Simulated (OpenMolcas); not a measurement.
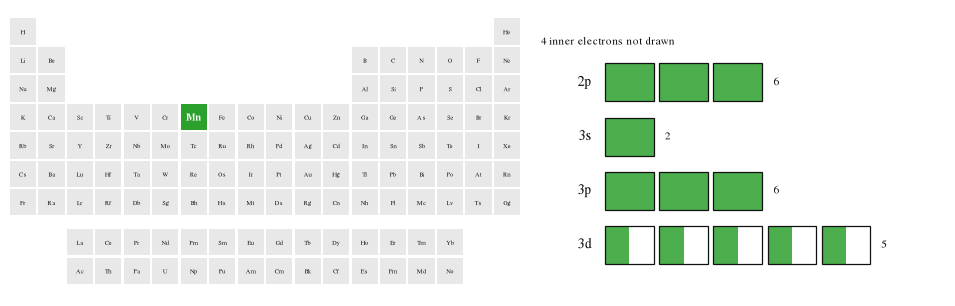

Left, the place of manganese in the periodic table; right, the outer shells of the leading configuration of the lowest level: a box for each of the 2l + 1 orbitals, shaded by the share of the shell that is filled, with the electron count at the right.

# Run report: Mn²⁺, multiconfigurational calculation (part 1 of 2)

- system: Mn²⁺, among 6 point charges of −2.2 e at 1.79 Å, trigonal antiprism (D3d), axial distortion 1.05, whose field is part of the energies.
- method: state-averaged CASSCF, active space 5 electrons in the shell 3d, basis ANO-RCC-VTZP, DKH2 scalar Hamiltonian, spin-orbit coupling by RASSI with atomic mean-field integrals (OpenMolcas)

### Output (extracts)
```
--- SEWARD ---
Basis set label: MN.ANO-RCC...6S5P3D2F1G.

      Electronic valence basis set:
      ------------------
      Associated Effective Charge  25.000000 au
      Associated Actual Charge     25.000000 au
      Nuclear Model: Point charge

      Shell  nPrim  nBasis  Cartesian Spherical Contaminant
         s      21       6        X
         p      15       5        X
         d      10       3                 X
         f       6       2                 X
         g       4       1                 X
                  Relativistic Douglas-Kroll-Hess integrals:
                    - DKH order of Hamiltonian: 2
                    - DKH order of Properties : 0
                  Atomic mean-field integrals
--- RASSCF ---
Wave function specifications:
      -----------------------------

      Number of closed shell electrons          18
      Number of electrons in active shells       5
      Max number of holes in RAS1 space          0
      Max nr of electrons in RAS3 space          0
      Number of inactive orbitals                9
      Number of active orbitals                  5
      Number of secondary orbitals              45
      Spin quantum number                      2.5
      State symmetry                             1
Orbital specifications:
      -----------------------

      Symmetry species                           1   2
                                                ag  au
      Frozen orbitals                            0   0
      Inactive orbitals                          3   6
      Active orbitals                            5   0
      RAS1 orbitals                              0   0
      RAS2 orbitals                              5   0
      RAS3 orbitals                              0   0
      Secondary orbitals                        22  23
      Deleted orbitals                           0   0
      Number of basis functions                 30  29
      Number of CSFs                             1
      Number of root(s) required                 1
      Iter CI   SX   CI       RASSCF       Energy    max ROT     max BLB   max BLB  Level Ln srch  Step   QN
          iter iter root      energy       change     param      element    value   shift minimum  type update
 Nr of preliminary CI iterations:   1
      Total energies have been shifted. Add                -1000.00 au
        1   1   15    1  -164.40863840    0.00E+00  -4.79E-02    5  13 1  8.82E-02*  0.55   0.00    SX    NO
        2   1   15    1  -164.44301594   -3.44E-02* -5.25E-02    6  12 2  6.09E-02*  0.58   0.00    SX    NO
        3   1   15    1  -164.45389952   -1.09E-02*  1.85E-02    5  11 2 -3.20E-02*  0.53   0.00    SX    NO
        4   1   13    1  -164.45740832   -3.51E-03* -2.08E-02    6  14 1 -1.68E-02*  0.52   0.00    SX    NO
        5   1   13    1  -164.45856395   -1.16E-03*  2.30E-02    6  12 2 -1.11E-02*  0.51   1.58    QN   YES
        6   1   12    1  -164.45915895   -5.95E-04* -6.22E-03    6  14 1 -2.84E-03*  0.49   1.09    QN   YES
        7   1   11    1  -164.45920880   -4.99E-05*  9.12E-03    6  14 1 -2.31E-03*  0.49   2.50    LS   YES
        8   1   11    1  -164.45924765   -3.89E-05* -9.67E-03    4  10 2  2.50E-03*  0.49   1.48    QN   YES
        9   1   12    1  -164.45930967   -6.20E-05*  1.39E-02    6  12 2  2.88E-03*  0.48   2.50    LS   YES
       10   1   13    1  -164.45935061   -4.09E-05* -4.94E-03    6  12 2  3.30E-03*  0.48   1.25    QN   YES
       11   1   11    1  -164.45937937   -2.88E-05*  3.04E-03    6  12 2  1.31E-03*  0.48   1.62    LS   YES
       12   1   10    1  -164.45938436   -4.98E-06*  8.18E-04    4  12 1  5.02E-04*  0.48   1.01    QN   YES
       13   1    9    1  -164.45938578   -1.42E-06* -3.27E-04    4  12 1  1.64E-04*  0.48   1.35    QN   YES
       14   1    8    1  -164.45938608   -3.03E-07*  2.25E-04    5  13 1 -9.48E-05   0.48   1.45    QN   YES
       15   1    7    1  -164.45938617   -8.59E-08* -7.61E-05    5  13 1 -4.14E-05   0.48   1.27    QN   YES
       16   1    6    1  -164.45938618   -9.39E-09   9.35E-06    6  12 2 -8.23E-06   0.48   1.15    QN   YES
      Convergence after 16 iterations
       17   1    6    1  -164.45938618   -3.61E-10   9.35E-06    6  12 2 -1.47E-06   0.48   1.15    QN   YES
      Natural orbitals and occupation numbers for root  1
      sym 1:   1.000000   1.000000   1.000000   1.000000   1.000000
::    RASSCF root number  1 Total energy:  -1164.45938618
--- RASSCF ---
Wave function specifications:
      -----------------------------

      Number of closed shell electrons          18
      Number of electrons in active shells       5
      Max number of holes in RAS1 space          0
      Max nr of electrons in RAS3 space          0
      Number of inactive orbitals                9
      Number of active orbitals                  5
      Number of secondary orbitals              45
      Spin quantum number                      1.5
      State symmetry                             1
Orbital specifications:
      -----------------------

      Symmetry species                           1   2
                                                ag  au
      Frozen orbitals                            0   0
      Inactive orbitals                          3   6
      Active orbitals                            5   0
      RAS1 orbitals                              0   0
      RAS2 orbitals                              5   0
      RAS3 orbitals                              0   0
      Secondary orbitals                        22  23
      Deleted orbitals                           0   0
      Number of basis functions                 30  29
      Number of CSFs                            24
      Number of root(s) required                24
      Iter CI   SX   CI       RASSCF       Energy    max ROT     max BLB   max BLB  Level Ln srch  Step   QN
          iter iter root      energy       change     param      element    value   shift minimum  type update
 Nr of preliminary CI iterations:   1
      Total energies have been shifted. Add                -1000.00 au
        1   1   11    0  -164.28665772    0.00E+00   2.32E-02    7  15 1 -2.33E-02*  0.45   0.00    SX    NO
        2   1   13    0  -164.28895903   -2.30E-03* -6.47E-03    4  12 2 -3.01E-02*  0.43   0.00    SX    NO
        3   1   13    0  -164.28940766   -4.49E-04*  6.32E-03    4  12 2  8.07E-03*  0.43   0.00    SX    NO
        4   1   12    0  -164.28953827   -1.31E-04*  4.71E-03    6  11 2 -9.08E-03*  0.42   0.00    SX    NO
        5   1   12    0  -164.28958763   -4.94E-05* -1.58E-03    4  12 2  4.17E-03*  0.43   0.72    QN   YES
        6   1   11    0  -164.28961493   -2.73E-05*  2.73E-03    4  12 1 -7.92E-04*  0.43   1.60    QN   YES
        7   1   10    0  -164.28963062   -1.57E-05*  4.09E-03    6  14 1  1.35E-03*  0.43   1.67    QN   YES
        8   1   10    0  -164.28963946   -8.84E-06*  2.81E-03    6  14 1  1.03E-03*  0.43   1.46    QN   YES
        9   1   10    0  -164.28964236   -2.91E-06*  9.61E-04    6  14 1  3.80E-04*  0.43   1.37    QN   YES
       10   1    9    0  -164.28964294   -5.76E-07*  1.50E-04    8  13 1  7.54E-05   0.43   1.23    QN   YES
       11   1    7    0  -164.28964300   -5.75E-08* -5.31E-05    6  11 2  3.54E-05   0.43   1.23    QN   YES
       12   1    7    0  -164.28964300   -6.99E-09   2.68E-05    5  13 1 -1.38E-05   0.43   1.44    QN   YES
      Convergence after 12 iterations
       13   1    7    0  -164.28964301   -2.36E-09   2.68E-05    4  12 2 -9.40E-06   0.43   1.44    QN   YES
      Natural orbitals and occupation numbers for root  1
      sym 1:   1.145058   0.180345   1.807460   0.854942   1.012195
      Natural orbitals and occupation numbers for root  2
      sym 1:   1.152189   0.850155   1.002138   0.185224   1.810294
      Natural orbitals and occupation numbers for root  3
      sym 1:   1.477423   0.522577   1.000000   0.522580   1.477420
::    RASSCF root number  1 Total energy:  -1164.36050531
::    RASSCF root number  2 Total energy:  -1164.36050529
::    RASSCF root number  3 Total energy:  -1164.35646692
::    RASSCF root number  4 Total energy:  -1164.34110857
::    RASSCF root number  5 Total energy:  -1164.34110854
::    RASSCF root number  6 Total energy:  -1164.33922660
::    RASSCF root number  7 Total energy:  -1164.33793051
::    RASSCF root number  8 Total energy:  -1164.33793050
::    RASSCF root number  9 Total energy:  -1164.32842934
::    RASSCF root number 10 Total energy:  -1164.31375308
::    RASSCF root number 11 Total energy:  -1164.31375308
::    RASSCF root number 12 Total energy:  -1164.31238367
::    RASSCF root number 13 Total energy:  -1164.29261978
::    RASSCF root number 14 Total energy:  -1164.29261977
::    RASSCF root number 15 Total energy:  -1164.27772442
::    RASSCF root number 16 Total energy:  -1164.27772439
::    RASSCF root number 17 Total energy:  -1164.27137567
::    RASSCF root number 18 Total energy:  -1164.24502396
::    RASSCF root number 19 Total energy:  -1164.22791027
::    RASSCF root number 20 Total energy:  -1164.22791024
::    RASSCF root number 21 Total energy:  -1164.20654205
::    RASSCF root number 22 Total energy:  -1164.20240588
::    RASSCF root number 23 Total energy:  -1164.19323718
::    RASSCF root number 24 Total energy:  -1164.19323710
--- RASSCF ---
Wave function specifications:
      -----------------------------

      Number of closed shell electrons          18
      Number of electrons in active shells       5
      Max number of holes in RAS1 space          0
      Max nr of electrons in RAS3 space          0
      Number of inactive orbitals                9
      Number of active orbitals                  5
      Number of secondary orbitals              45
      Spin quantum number                      0.5
      State symmetry                             1
Orbital specifications:
      -----------------------

      Symmetry species                           1   2
                                                ag  au
      Frozen orbitals                            0   0
      Inactive orbitals                          3   6
      Active orbitals                            5   0
      RAS1 orbitals                              0   0
      RAS2 orbitals                              5   0
      RAS3 orbitals                              0   0
      Secondary orbitals                        22  23
      Deleted orbitals                           0   0
      Number of basis functions                 30  29
      Number of CSFs                            75
      Number of root(s) required                75
      Iter CI   SX   CI       RASSCF       Energy    max ROT     max BLB   max BLB  Level Ln srch  Step   QN
          iter iter root      energy       change     param      element    value   shift minimum  type update
 Nr of preliminary CI iterations:   1
      Total energies have been shifted. Add                -1000.00 au
        1   1   18    0  -164.18952759    0.00E+00   5.76E-02    7  15 1 -1.37E-02*  0.00   0.00    SX    NO
        2   1   18    0  -164.18018277    9.34E-03*  1.26E-01*   4  12 2 -6.84E-02*  0.00   0.00    SX    NO
        3   1   27    0  -164.16190941    1.83E-02* -3.77E-01*   4  12 2  1.42E-01*  0.00   0.00    SX    NO
        4   1   14    0  -163.69165943    4.70E-01* -2.82E-01*   4  12 2 -4.80E-01*  0.00   0.00    SX    NO
        5   1   20    0  -164.04377980   -3.52E-01* -5.89E-02    4  12 2  4.53E-01*  0.00   0.71    QN   YES
        6   1   18    0  -164.16397199   -1.20E-01* -8.09E-02    4  12 2  1.13E-01*  0.00   1.20    QN   YES
        7   1   22    0  -164.18892206   -2.50E-02*  1.93E-02    4  12 2  3.70E-02*  0.00   1.04    QN   YES
        8   1   20    0  -164.18970649   -7.84E-04* -1.68E-02    6  11 2 -1.61E-02*  0.00   0.63    QN   YES
        9   1   20    0  -164.19043422   -7.28E-04* -4.97E-03    5  10 2 -6.82E-03*  0.00   1.25    QN   YES
       10   1   19    0  -164.19048537   -5.12E-05*  2.14E-03    6  11 2  2.40E-03*  0.00   0.70    QN   YES
       11   1   16    0  -164.19049724   -1.19E-05*  5.36E-04    6  19 1  2.07E-04*  0.00   0.86    QN   YES
       12   1   11    0  -164.19049767   -4.28E-07* -5.69E-05    5  10 2 -9.76E-05   0.00   0.97    QN   YES
       13   1    9    0  -164.19049768   -1.02E-08* -5.52E-06    5  10 2  1.36E-05   0.00   0.88    QN   YES
       14   1    2    0  -164.19049768   -2.01E-10   2.17E-07    6  14 1 -2.84E-07   0.00   1.01    QN   YES
      Convergence after 14 iterations
       15   1    2    0  -164.19049768   -6.82E-13   2.17E-07    4  12 1  1.19E-07   0.00   1.01    QN   YES
      Natural orbitals and occupation numbers for root  1
      sym 1:   1.891271   0.100567   1.016325   0.100567   1.891271
      Natural orbitals and occupation numbers for root  2
      sym 1:   1.877188   0.107024   1.048181   0.122095   1.845512
      Natural orbitals and occupation numbers for root  3
      sym 1:   1.851528   0.085058   1.871481   0.145074   1.046858
::    RASSCF root number  1 Total energy:  -1164.30465781
::    RASSCF root number  2 Total energy:  -1164.30306549
::    RASSCF root number  3 Total energy:  -1164.30306546
::    RASSCF root number  4 Total energy:  -1164.30237367
::    RASSCF root number  5 Total energy:  -1164.29694473
::    RASSCF root number  6 Total energy:  -1164.29694472
::    RASSCF root number  7 Total energy:  -1164.29278670
::    RASSCF root number  8 Total energy:  -1164.29272077
::    RASSCF root number  9 Total energy:  -1164.29272077
::    RASSCF root number 10 Total energy:  -1164.29129090
::    RASSCF root number 11 Total energy:  -1164.28812693
::    RASSCF root number 12 Total energy:  -1164.28812691
::    RASSCF root number 13 Total energy:  -1164.27373119
::    RASSCF root number 14 Total energy:  -1164.27373119
::    RASSCF root number 15 Total energy:  -1164.27313673
::    RASSCF root number 16 Total energy:  -1164.26859556
::    RASSCF root number 17 Total energy:  -1164.26578184
::    RASSCF root number 18 Total energy:  -1164.26434345
::    RASSCF root number 19 Total energy:  -1164.26434343
::    RASSCF root number 20 Total energy:  -1164.25941434
::    RASSCF root number 21 Total energy:  -1164.25941432
::    RASSCF root number 22 Total energy:  -1164.24776551
::    RASSCF root number 23 Total energy:  -1164.24776549
::    RASSCF root number 24 Total energy:  -1164.24467253
::    RASSCF root number 25 Total energy:  -1164.24263120
::    RASSCF root number 26 Total energy:  -1164.23402599
::    RASSCF root number 27 Total energy:  -1164.23402595
::    RASSCF root number 28 Total energy:  -1164.23265560
::    RASSCF root number 29 Total energy:  -1164.22907072
::    RASSCF root number 30 Total energy:  -1164.22907070
```

(Continued in part 2.) Outcome of the run: converged.

Timing: the OpenMolcas run behind this took 48 s on one thread of Arm Neoverse V2. The command was `OMP_NUM_THREADS=1 MOLCAS_MEM=1689 MOLCAS_PROJECT=a pymolcas a.inp > a.log`. The host was shared with other jobs.
